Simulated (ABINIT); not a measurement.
# Phonon branches of Ag

Silver (Ag) in the cubic space group Fm3̄m; a = 4.150 Å. Frequencies computed with PBE in ABINIT by density-functional perturbation theory on 4 × 4 × 4 wavevectors (a plane-wave cutoff of 1007 eV and 12 × 12 × 12 k-points), at the computed lattice constants. The density of states is smoothed a little.

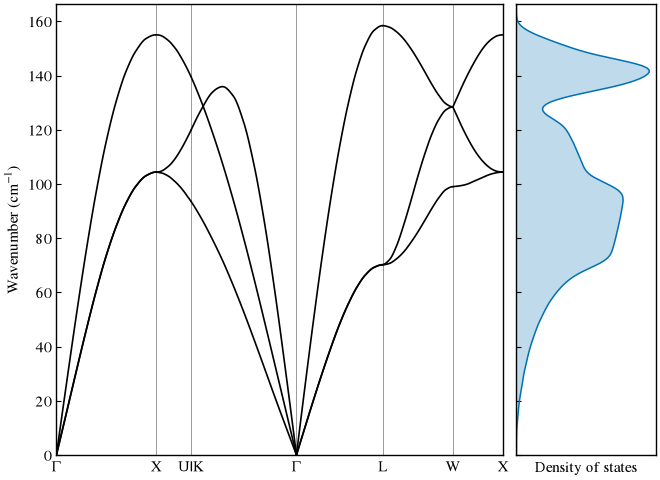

**What is the highest frequency on the path, in cm⁻¹ and in THz?** 158 cm⁻¹, which is 4.75 THz.

**What do the slopes of the acoustic branches at Γ tell?** The slopes of the acoustic branches next to Γ give speeds of sound towards X of 1.9 km/s for the two transverse waves and 3.2 km/s for the longitudinal one.

**How many atoms does the primitive cell hold, judging by the number of branches?** One: there are 3 branches, three for each atom.

**Which of the acoustic branches coincide along a line from Γ?** Along Γ–X, for example, the two lowest branches coincide: they are the transverse acoustic pair, which reaches 104 cm⁻¹ at X.

Wall times in the study that this comes from, which may hold more runs than are used here (ABINIT, PBE, Ag, 1 atom, k-mesh 12×12×12, cutoff 37 Ha), on shared hosts:

| run | q-mesh | hardware | wall time |
| --- | --- | --- | --- |
| single point | – | 8 MPI ranks of Intel Xeon Platinum 8581C at 2.10GHz (Emerald Rapids) | 6.8 s |
| phonons by linear response | 4×4×4 | 8 MPI ranks of Intel Xeon Platinum 8581C at 2.10GHz (Emerald Rapids) | 19 min |
| phonon dispersion | 4×4×4 | 1 thread of Intel Xeon Platinum 8581C at 2.10GHz (Emerald Rapids) | 0.64 s |

Each time is that of one step. Some steps read the files of earlier runs, which need not all be listed here.
